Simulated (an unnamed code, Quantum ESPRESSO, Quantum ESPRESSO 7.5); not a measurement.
# Mo(110) under a row of overlayers

Which overlayers raise and which lower the work function of Mo(110), and does electronegativity predict it?

Calculated with Quantum ESPRESSO 7.5; plane-wave DFT, PBE, GBRV ultrasoft pseudopotentials (geometry by the unnamed code with PAW datasets; geometry under PBE).

**What experiment says.**

For Mo (clean (110) face), “Anisotropic work function of elemental crystals” (2019, arxiv:1902.07811) quotes earlier work: work function (clean (110) face) 4.95 eV.

### 1. Set-up

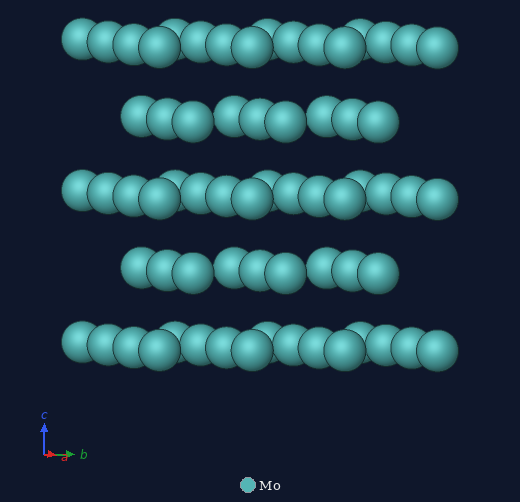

The cell as given, from the side, with the c axis up (molybdenum teal). 3×3×1 cells are drawn. Some periodic images of atoms are drawn too.

The cell holds 5 atoms: 5 Mo. Its edges and angles: a = 2.728 Å, b = 2.728 Å, c = 24.910 Å, α = 90.0°, β = 90.0°, γ = 70.5°. It derives from Mo. Vacuum lies along c.

This is the clean slab. Each overlayer is one atom a surface cell, set on the long-bridge site and held there by symmetry.

### 2. Relaxation with the unnamed code, clean face

The geometry comes first, from a plane-wave PAW code, so that the later runs on this slab share one structure.

Input file input.yaml:

```yaml
crystal:
  lattice:
    - [2.2273863607, -1.575, 0.0]
    - [2.2273863607, 1.575, 0.0]
    - [0.0, 0.0, 24.909545443]
  atoms:
    - { symbol: Mo, position: [0.0, 0.0, 0.3211620227] }
    - { symbol: Mo, position: [0.5, 0.5, 0.4105810114] }
    - { symbol: Mo, position: [0.0, 0.0, 0.5] }
    - { symbol: Mo, position: [0.5, 0.5, 0.5894189886] }
    - { symbol: Mo, position: [0.0, 0.0, 0.6788379773] }
kpoints:
  mp_grid: { grid: [10, 10, 1] }
hamiltonian:
  xc: pbe
scf:
  occupations: { method: fermi_dirac, width: 0.1 }
  convergence: { dr2_threshold: 1.0e-08 }
efield:
  axis: 3
  dipole_correction: true
  ramp_position: 0.97
  ramp_width: 0.04
relax:
  f_tol: 0.01
  constraints: [{ sites: [0, 1, 2] }]
output:
  write_potential: true
  write_density: true
  volumetric_format: npy
```

Started as:

```sh
$ dft run input.yaml --threads 4 --pin off --max-ram 8192MiB --backend cpu --events-out ev --progress --plain --runs-dir out
```

Numbers of over 12 decimals in the logs are rounded to 6 here.

Log:

```text
Engine: dft, aarch64-unknown-linux-gnu
Pseudopotentials: kind: paw
Pseudopotential: Mo, paw, valence charge 14, recommended cutoff 420 eV (normal), Mo.paw
Functional definition: PBE
  parameter kappa = 0.804
  parameter beta = 0.066725
  exchange = pbe_x(kappa = kappa, mu = beta*pi^2/3)
  correlation = pbe_c(beta = beta)
Crystal: 5 atoms, lattice volume = 174.772 Å³
Basis set: ecut = 420 eV, 3465 PW (Γ), exchange–correlation on 40×40×360 points (8 copies of the dense FFT grid, shifted against one another)
Bands: 42, of which v1, the nominal top of the filled ones, is band 35 counted from 1 (34 counted from 0)
Symmetry: 4 space group operations
k-points: 31 of 100
Non-local potential: Mo, projectors of the file, l = 0: 3, l = 1: 2, l = 2: 2, l = 3: 1
PAW form: soft (Blöchl's): semilocal exchange-correlation on the pseudo side does not see the compensation charge
PAW one-centre angular grid: Mo, 590 points (default); XC on 64 Gauss nodes
Initial density: superposition of atomic densities (neutral atoms: chi_scale 0, normalization atom), corrected by the library's trained network
Initial wavefunctions: pseudopotential atomic-orbital guess
Functional: x = pbe(κ = 0.804, μ = 0.219515), c = pbe(β = 0.066725)
SCF iter   1: F=—  HF=-24777.648033 eV  |F-HF|=—  |Δ(HF+E_count)|=         —  Δρ=3.84e-3  dr2=1.55e-1  ethr=1.77e-3  p=0.001 e·Å  D=6.04e-4 V/Å  ΔV_dip=-0.02 eV  dr2_dipole=9.54e-4  V_vac-E_F(+/−)=4.85/4.87 eV  ⟨swp⟩=9.0  Hψ=13549  notcnv=0  defer=4
efield: sawtooth ramp at fractional position 0.9700 (set: `efield.ramp_position`, or a place that a band, a saddle search or an elastic batch's reference lends), width 0.0400; the density the first Hamiltonian is built on has a dipole p = 0.001 e·Å; the dipole correction subtracts the counter field D = 6.04e-4 V/Å, which shifts the + side's vacuum level by -0.02 eV against the − side's; the planar-averaged density in the ramp window peaks in size at 4.8e-5 e/Å³
automatic band count: the SCF goes on with 49 bands, as 42 were too few: the levels above may hold too much charge
preconditioner: auto → LDOS  [metal: Δε(μ)=0.036 eV  Ē_g=5.046 eV  σ=0.100 eV  W_gap=0.09  n_scr=18 (ndim 8)  ℏωp=15.4 eV  f_vac=0.486  D(μ)=4.87/eV (n_scr^D=16)  β→1.0]
SCF iter   2: F=—  HF=-24777.645816 eV  |F-HF|=—  |Δ(HF+E_count)|=   2.22e-3  Δρ=1.71e-3  dr2=1.63e-2  ethr=2.21e-4  p=0.000 e·Å  D=1.29e-5 V/Å  ΔV_dip=-0.00 eV  dr2_dipole=2.16e-6  V_vac-E_F(+/−)=4.67/4.68 eV  ⟨swp⟩=1.9  Hψ=2065  notcnv=0  defer=12
SCF iter   3: F=—  HF=-24777.643630 eV  |F-HF|=—  |Δ(HF+E_count)|=   2.19e-3  Δρ=5.00e-4  dr2=1.54e-3  ethr=2.33e-5  p=0.000 e·Å  D=5.05e-5 V/Å  ΔV_dip=-0.00 eV  dr2_dipole=1.73e-6  V_vac-E_F(+/−)=4.70/4.70 eV  ⟨swp⟩=2.4  Hψ=2361  notcnv=0  defer=12
SCF iter   4: F=—  HF=-24777.643438 eV  |F-HF|=—  |Δ(HF+E_count)|=   1.92e-4  Δρ=1.13e-4  dr2=3.26e-5  ethr=2.19e-6  p=0.000 e·Å  D=2.42e-5 V/Å  ΔV_dip=-0.00 eV  dr2_dipole=2.92e-7  V_vac-E_F(+/−)=4.68/4.68 eV  ⟨swp⟩=2.4  Hψ=2163  notcnv=0  defer=12
SCF iter   5: F=—  HF=-24777.643451 eV  |F-HF|=—  |Δ(HF+E_count)|=   1.29e-5  Δρ=3.91e-5  dr2=7.96e-6  ethr=4.66e-8  p=0.000 e·Å  D=1.01e-5 V/Å  ΔV_dip=-0.00 eV  dr2_dipole=1.22e-8  V_vac-E_F(+/−)=4.67/4.67 eV  ⟨swp⟩=3.1  Hψ=2630  notcnv=0  defer=12
SCF iter   6: F=—  HF=-24777.643540 eV  |F-HF|=—  |Δ(HF+E_count)|=   8.89e-5  Δρ=1.85e-5  dr2=1.61e-6  ethr=1.14e-8  p=0.000 e·Å  D=4.40e-6 V/Å  ΔV_dip=-0.00 eV  dr2_dipole=6.43e-10  V_vac-E_F(+/−)=4.67/4.67 eV  ⟨swp⟩=2.1  Hψ=1881  notcnv=0  defer=12
SCF iter   7: F=—  HF=-24777.643540 eV  |F-HF|=—  |Δ(HF+E_count)|=   3.34e-7  Δρ=4.44e-6  dr2=1.06e-7  ethr=2.29e-9  p=0.000 e·Å  D=1.69e-6 V/Å  ΔV_dip=-0.00 eV  dr2_dipole=1.82e-10  V_vac-E_F(+/−)=4.67/4.67 eV  ⟨swp⟩=2.1  Hψ=1902  notcnv=0  defer=11
SCF iter   8: F=-24777.643540 eV  HF=-24777.643540 eV  |F-HF|=1.96e-9  |Δ(HF+E_count)|=   3.98e-8  Δρ=1.42e-6  dr2=5.62e-9  ethr=1.43e-11  p=0.000 e·Å  D=1.26e-6 V/Å  ΔV_dip=-0.00 eV  dr2_dipole=1.64e-11  V_vac-E_F(+/−)=4.67/4.67 eV  ⟨swp⟩=10.9  Hψ=10534  notcnv=0
SCF 1 converged in 8 iterations: F = -24777.643540 eV  dr2 = 5.62e-9
  greatest PAW one-centre occupation: 0.998 electrons in one spin orbital (limit 2), on the Mo atom at site 0 (counted from 0), in its partial waves of l = 0
relax step   1: F+E_penalty+E_count = -24777.64354019 eV  Δ(F+E_penalty+E_count) = +0.000e0 eV  max|allowed force component| = 6.287e-1 eV/Å  Δτ_max = 0.0000 Å  (8 SCF iters, accepted)
Bands: 49, of which v1, the nominal top of the filled ones, is band 35 counted from 1 (34 counted from 0)
Initial density: handed on by an earlier stage of this run
Initial wavefunctions: those handed on with the density
iter 1 solved again at ethr=4.22e-4 eV; its pass at ethr=3.10e-3 eV (dr2=2.96e-1 eV) is discarded
SCF iter   1: F=—  HF=-24777.661442 eV  |F-HF|=—  |Δ(HF+E_count)|=         —  Δρ=8.12e-3  dr2=3.36e-1  ethr=4.22e-4  p=-0.000 e·Å  D=-1.03e-6 V/Å  ΔV_dip=0.00 eV  dr2_dipole=5.33e-3  V_vac-E_F(+/−)=4.69/4.69 eV  ⟨swp⟩=1.5  Hψ=5325  notcnv=0  defer=20
efield: sawtooth ramp at fractional position 0.9700 (set: `efield.ramp_position`, or a place that a band, a saddle search or an elastic batch's reference lends), width 0.0400; the density the first Hamiltonian is built on has a dipole p = -0.000 e·Å; the dipole correction subtracts the counter field D = -1.03e-6 V/Å, which shifts the + side's vacuum level by +0.00 eV against the − side's; the planar-averaged density in the ramp window peaks in size at 2.8e-6 e/Å³
eigensolver tolerance schedule calibrated: the retry pair's looser diagonalisation under-reported the residual by θ = 0.12 (0.14/decade); ethr = c·dr2/N_el runs at the constant in force after the calibration composes with the one it found (an armed cap, an earlier calibration), c = 5.1e-2
preconditioner: auto → LDOS  [metal: Δε(μ)=0.073 eV  Ē_g=5.120 eV  σ=0.100 eV  W_gap=0.18  n_scr=18 (ndim 8)  ℏωp=15.4 eV  f_vac=0.490  D(μ)=4.52/eV (n_scr^D=16)  β→1.0]
SCF iter   2: F=—  HF=-24777.646693 eV  |F-HF|=—  |Δ(HF+E_count)|=   1.47e-2  Δρ=3.53e-3  dr2=7.62e-2  ethr=2.45e-4  p=0.008 e·Å  D=8.56e-3 V/Å  ΔV_dip=-0.21 eV  dr2_dipole=1.88e-5  V_vac-E_F(+/−)=4.44/4.65 eV  ⟨swp⟩=2.4  Hψ=2441  notcnv=0  defer=20
SCF iter   3: F=—  HF=-24777.639554 eV  |F-HF|=—  |Δ(HF+E_count)|=   7.14e-3  Δρ=1.62e-3  dr2=1.51e-2  ethr=5.56e-5  p=0.006 e·Å  D=6.21e-3 V/Å  ΔV_dip=-0.15 eV  dr2_dipole=1.27e-4  V_vac-E_F(+/−)=4.50/4.66 eV  ⟨swp⟩=2.9  Hψ=3098  notcnv=0  defer=20
[...]
SCF iter   4: F=—  HF=-24777.666169 eV  |F-HF|=—  |Δ(HF+E_count)|=   7.39e-4  Δρ=1.83e-4  dr2=1.94e-4  ethr=5.42e-6  p=0.005 e·Å  D=5.51e-3 V/Å  ΔV_dip=-0.14 eV  dr2_dipole=9.99e-5  V_vac-E_F(+/−)=4.52/4.66 eV  ⟨swp⟩=2.8  Hψ=2380  notcnv=0  defer=20
SCF iter   5: F=—  HF=-24777.666200 eV  |F-HF|=—  |Δ(HF+E_count)|=   3.08e-5  Δρ=7.12e-5  dr2=2.31e-5  ethr=2.77e-7  p=0.005 e·Å  D=5.10e-3 V/Å  ΔV_dip=-0.13 eV  dr2_dipole=6.66e-7  V_vac-E_F(+/−)=4.53/4.66 eV  ⟨swp⟩=2.4  Hψ=2168  notcnv=0  defer=20
SCF iter   6: F=—  HF=-24777.666206 eV  |F-HF|=—  |Δ(HF+E_count)|=   6.01e-6  Δρ=2.44e-5  dr2=4.11e-6  ethr=3.31e-8  p=0.005 e·Å  D=5.02e-3 V/Å  ΔV_dip=-0.13 eV  dr2_dipole=1.12e-6  V_vac-E_F(+/−)=4.53/4.66 eV  ⟨swp⟩=2.1  Hψ=1977  notcnv=0  defer=20
SCF iter   7: F=—  HF=-24777.666289 eV  |F-HF|=—  |Δ(HF+E_count)|=   8.26e-5  Δρ=1.31e-5  dr2=9.10e-7  ethr=5.88e-9  p=0.005 e·Å  D=4.99e-3 V/Å  ΔV_dip=-0.12 eV  dr2_dipole=9.06e-8  V_vac-E_F(+/−)=4.53/4.66 eV  ⟨swp⟩=2.1  Hψ=2022  notcnv=0  defer=20
SCF iter   8: F=—  HF=-24777.666289 eV  |F-HF|=—  |Δ(HF+E_count)|=   1.32e-7  Δρ=2.28e-6  dr2=1.22e-8  ethr=1.30e-9  p=0.005 e·Å  D=4.95e-3 V/Å  ΔV_dip=-0.12 eV  dr2_dipole=1.82e-9  V_vac-E_F(+/−)=4.54/4.66 eV  ⟨swp⟩=2.3  Hψ=2148  notcnv=0  defer=20
SCF iter   9: F=-24777.666289 eV  HF=-24777.666289 eV  |F-HF|=2.49e-9  |Δ(HF+E_count)|=   1.28e-8  Δρ=7.47e-7  dr2=1.17e-9  ethr=1.43e-11  p=0.005 e·Å  D=4.94e-3 V/Å  ΔV_dip=-0.12 eV  dr2_dipole=1.73e-10  V_vac-E_F(+/−)=4.54/4.66 eV  ⟨swp⟩=10.0  Hψ=9971  notcnv=0
SCF 3 converged in 9 iterations: F = -24777.666289 eV  dr2 = 1.17e-9
relax step   3: F+E_penalty+E_count = -24777.66628891 eV  Δ(F+E_penalty+E_count) = -2.275e-2 eV  max|allowed force component| = 1.098e-1 eV/Å  Δτ_max = 0.0607 Å  (9 SCF iters, accepted)
SCF iter   1: F=—  HF=-24777.666843 eV  |F-HF|=—  |Δ(HF+E_count)|=         —  Δρ=5.42e-4  dr2=2.10e-3  ethr=1.93e-5  p=0.005 e·Å  D=4.94e-3 V/Å  ΔV_dip=-0.12 eV  dr2_dipole=4.01e-4  V_vac-E_F(+/−)=4.53/4.66 eV  ⟨swp⟩=2.1  Hψ=2691  notcnv=0  defer=20
efield: sawtooth ramp at fractional position 0.9700 (set: `efield.ramp_position`, or a place that a band, a saddle search or an elastic batch's reference lends), width 0.0400; the density the first Hamiltonian is built on has a dipole p = 0.005 e·Å; the dipole correction subtracts the counter field D = 4.94e-3 V/Å, which shifts the + side's vacuum level by -0.12 eV against the − side's; the planar-averaged density in the ramp window peaks in size at 2.8e-6 e/Å³
preconditioner: auto → LDOS  [metal: Δε(μ)=0.038 eV  Ē_g=5.068 eV  σ=0.100 eV  W_gap=0.09  n_scr=18 (ndim 8)  ℏωp=15.4 eV  f_vac=0.489  D(μ)=4.67/eV (n_scr^D=16)  β→1.0]
SCF iter   2: F=—  HF=-24777.666760 eV  |F-HF|=—  |Δ(HF+E_count)|=   8.31e-5  Δρ=2.25e-4  dr2=2.81e-4  ethr=3.01e-6  p=0.004 e·Å  D=4.43e-3 V/Å  ΔV_dip=-0.11 eV  dr2_dipole=1.64e-6  V_vac-E_F(+/−)=4.55/4.66 eV  ⟨swp⟩=2.0  Hψ=2121  notcnv=0  defer=20
SCF iter   3: F=—  HF=-24777.666749 eV  |F-HF|=—  |Δ(HF+E_count)|=   1.08e-5  Δρ=1.23e-4  dr2=8.92e-5  ethr=4.01e-7  p=0.004 e·Å  D=4.56e-3 V/Å  ΔV_dip=-0.11 eV  dr2_dipole=2.87e-7  V_vac-E_F(+/−)=4.55/4.66 eV  ⟨swp⟩=2.9  Hψ=2892  notcnv=0  defer=20
SCF iter   4: F=—  HF=-24777.666733 eV  |F-HF|=—  |Δ(HF+E_count)|=   1.59e-5  Δρ=2.73e-5  dr2=4.22e-6  ethr=1.27e-7  p=0.004 e·Å  D=4.47e-3 V/Å  ΔV_dip=-0.11 eV  dr2_dipole=6.74e-9  V_vac-E_F(+/−)=4.55/4.66 eV  ⟨swp⟩=2.0  Hψ=2001  notcnv=0  defer=20
SCF iter   5: F=—  HF=-24777.666818 eV  |F-HF|=—  |Δ(HF+E_count)|=   8.41e-5  Δρ=7.22e-6  dr2=3.01e-7  ethr=6.03e-9  p=0.004 e·Å  D=4.42e-3 V/Å  ΔV_dip=-0.11 eV  dr2_dipole=1.56e-10  V_vac-E_F(+/−)=4.55/4.66 eV  ⟨swp⟩=2.3  Hψ=2324  notcnv=0  defer=20
SCF iter   6: F=—  HF=-24777.666818 eV  |F-HF|=—  |Δ(HF+E_count)|=   3.51e-8  Δρ=2.84e-6  dr2=4.99e-8  ethr=4.30e-10  p=0.004 e·Å  D=4.39e-3 V/Å  ΔV_dip=-0.11 eV  dr2_dipole=5.35e-10  V_vac-E_F(+/−)=4.55/4.66 eV  ⟨swp⟩=2.3  Hψ=2275  notcnv=0  defer=20
SCF iter   7: F=-24777.666818 eV  HF=-24777.666818 eV  |F-HF|=4.61e-9  |Δ(HF+E_count)|=   6.82e-9  Δρ=1.07e-6  dr2=3.11e-9  ethr=1.43e-11  p=0.004 e·Å  D=4.38e-3 V/Å  ΔV_dip=-0.11 eV  dr2_dipole=5.92e-11  V_vac-E_F(+/−)=4.55/4.66 eV  ⟨swp⟩=10.5  Hψ=10070  notcnv=0
SCF 4 converged in 7 iterations: F = -24777.666818 eV  dr2 = 3.11e-9
relax step   4: F+E_penalty+E_count = -24777.66681758 eV  Δ(F+E_penalty+E_count) = -5.287e-4 eV  max|allowed force component| = 2.859e-3 eV/Å  Δτ_max = 0.0066 Å  (7 SCF iters, accepted)
NSCF: frozen V_eff on 31 k-points
the band table was solved once a step of the walk had ended and its energy, with any forces and stress, was formed, with the checks that follow a solve (7209 applications of the Hamiltonian). They found nothing against the state; the energy, forces and stress were not computed again (output.eigenvalues in the input reference)
WARN: The output density's exchange-correlation potential varies sharply where the density is thin. Do not read a vacuum level from v_tot or v_xc, or from such a field of the output density. On a cell that repeats whose density bears no net charge and no dipole along the vacuum's axis use v_es (v_loc + v_h of the components); under efield.dipole_correction with no amplitude use v_es + v_field, which holds any externa [...]
SCF converged after 7 iterations
Free energy (F): -24777.666818 eV
Harris-Foulkes:  -24777.666818 eV  (|F-HF|=4.61e-9)
Internal energy: -24777.512466 eV  (E = F + TS)
E sigma→0 (E₀):  -24777.589642 eV
Entropy (-TS):   -0.154352 eV (-30.870 meV/atom)
Fermi energy:    6.989808 eV
Dipole field:    D = 0.004367 V/Å  (p = 0.004218 e·Å, saw-weighted, corrected)
Work function:   Φ+ = 4.5514 eV   Φ− = 4.6602 eV
Levels:          The Fermi level and band energies are counted from a zero that moves with the ramp; work functions are not
--- Per-component energies (eV) ---
  E_band       = -1255.740326
  E_kinetic    = 2200.029876
  E_local      = -86223.628439  (includes V_loc(G=0)·N_el)
  E_nonlocal   = 715.782875
  E_hartree    = 41956.463855
  E_xc         = -914.180733
  E_vxc        = -1140.578484  (∫ρ·V_xc dr)
  E_paw        = -16006.623038  (= ΣΔE_a)
  E_vpaw       = -720.205860  (= ΣTr[D̂ρ^β])
  E_aug_tail   = 0.000213  (compensation charges beyond the density's cutoff)
  E_efield     = 0.000009  (sawtooth field / dipole correction)
  E_vefield    = -0.074350  (∫n·V_field dr)
  E_ewald      = 33494.642917
  E_smearing   = -0.154352  (= −TS)
  E_closure    = 0.000000  (closes the sum)
  Σ components = -24777.666818   (vs F -24777.666818, Δ=0.00e0)
--- Forces (eV/Å), atoms counted from 1 ---
  atom   1  Mo     0.00000000     0.00000000     0.51374043
  atom   2  Mo     0.00000000    -0.00000000    -0.64640865
  atom   3  Mo     0.00000000     0.00000000     0.13379332
  atom   4  Mo     0.00000000    -0.00000000    -0.00285925
  atom   5  Mo     0.00000000     0.00000000     0.00171537
  max |Σ_I F_I| component: 1.88e-5 eV/Å
--- Band table (eV; the first three rows and the last of 31) ---
  k-point 0: bands = [... 31 lower, 5.5621, 5.6829, 5.8933, 6.1246, 6.7742, 7.3749, 8.0691, 8.2137, ... 10 higher]
  k-point 1: bands = [... 31 lower, 5.4353, 5.6602, 5.8557, 6.2474, 6.7591, 7.2149, 7.3609, 7.9298, ... 10 higher]
  k-point 2: bands = [... 31 lower, 5.1888, 5.4031, 5.8736, 6.0600, 6.8278, 7.0530, 7.8515, 7.9144, ... 10 higher]
  k-point 30: bands = [... 31 lower, 6.5216, 7.4967, 7.6265, 7.7726, 8.3583, 8.4980, 8.7624, 9.4814, ... 10 higher]
--- Relaxed structure (4 steps of the walk, 3 accepted, 0 SCFs on fresh bases) ---
  F+E_penalty+E_count = -24777.66681758 eV   max|allowed force component| = 2.859e-3 eV/Å
  atoms:
    - { symbol: Mo, position: [0.0, 0.0, 0.321162] }
    - { symbol: Mo, position: [0.500000, 0.500000, 0.410581] }
    - { symbol: Mo, position: [0.0, 0.0, 0.500000] }
    - { symbol: Mo, position: [0.500000, 0.500000, 0.590519] }
    - { symbol: Mo, position: [9.943958081981428e-19, -9.943958081981428e-19, 0.676573] }
```

The job ended after 20 s (4 threads of Arm Neoverse V2, shared host; peak memory 0.59 GiB; 78 s of CPU time).

Relaxation path:

```csv
step,energy less that of the first step (eV),largest force component (eV/Å)
1,0.0000,0.6287
2,0.0070,0.7584
3,-0.0227,0.1098
4,-0.0233,0.0029
```

Relaxation step 2 was tried and not accepted.

Forces are held to the 4 operations that the run works with; a distortion that breaks them can't arise in this run.

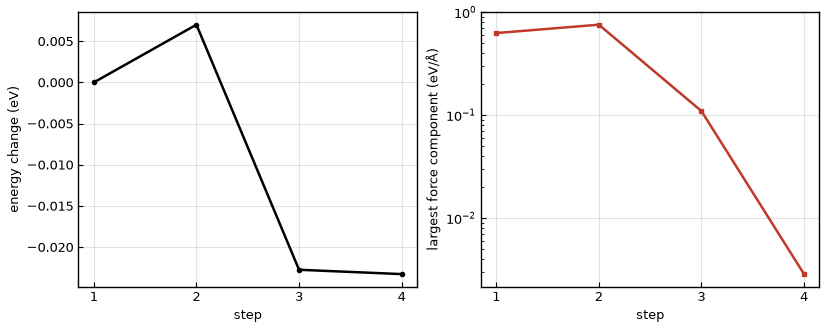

Energy and largest force along the relaxation.

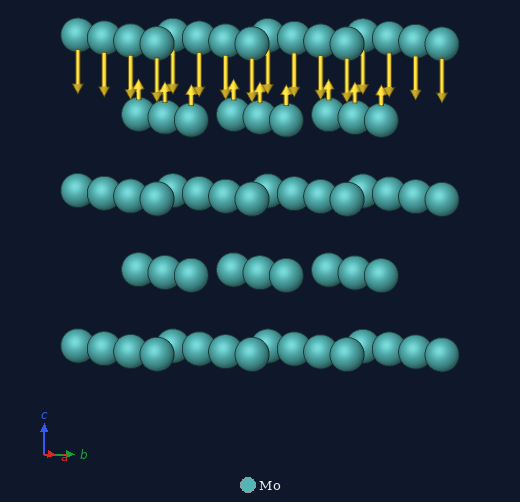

Displacements in the relaxation, exaggerated; the longest in the cell stands for 0.06 Å. 3×3×1 cells are drawn. Some periodic images of atoms are drawn too.

The atoms that moved most (Å):

```csv
atom,dx,dy,dz,length
Mo5,0.000,0.000,-0.056,0.056
Mo4,0.000,0.000,0.027,0.027
```

The relaxed structure:

```cif
data_structure
_symmetry_space_group_name_H-M 'P 1'
_symmetry_Int_Tables_number 1
_cell_length_a 2.7280
_cell_length_b 2.7280
_cell_length_c 24.9095
_cell_angle_alpha 90.000
_cell_angle_beta 90.000
_cell_angle_gamma 70.529
_cell_volume 174.77
loop_
_atom_site_label
_atom_site_type_symbol
_atom_site_fract_x
_atom_site_fract_y
_atom_site_fract_z
_atom_site_occupancy
Mo1 Mo 0.00000 0.00000 0.32116 1
Mo2 Mo 0.50000 0.50000 0.41058 1
Mo3 Mo 0.00000 0.00000 0.50000 1
Mo4 Mo 0.50000 0.50000 0.59052 1
Mo5 Mo 0.00000 0.00000 0.67657 1
```

The relaxation lowers the energy by 5 meV an atom. Held were the atoms numbered 1, 2 and 3; the forces quoted are those on the free ones.

This step gave:

| Item | Value |
| --- | --- |
| free energy | -24777.6668 eV |
| energy at zero smearing | -24777.5896 eV |
| smearing term TS | 0.1544 eV |
| Fermi energy | 6.990 eV |
| symmetry operations | 4 |
| work function of the upper face | 4.551 eV |
| work function of the lower face | 4.660 eV |
| dipole along the normal | 0.004218 e·Å |

(Part 1 of 7 ends here.)

[Logs are printed without paths, hosts, clocks, repeated set-up lines and the standing remarks that a program may print on its own settings, such as how far it seeks lower states.]

[Hosts, paths, dates, database ids (printed as entryN), source tags and the programs' standing remarks are cut or masked in the printed files.]

[Maps of the electrostatic potential energy from the unnamed code leave out the sawtooth potential of an applied field or a dipole correction, so their vacuum need not be flat; planar profiles and work functions include it.]
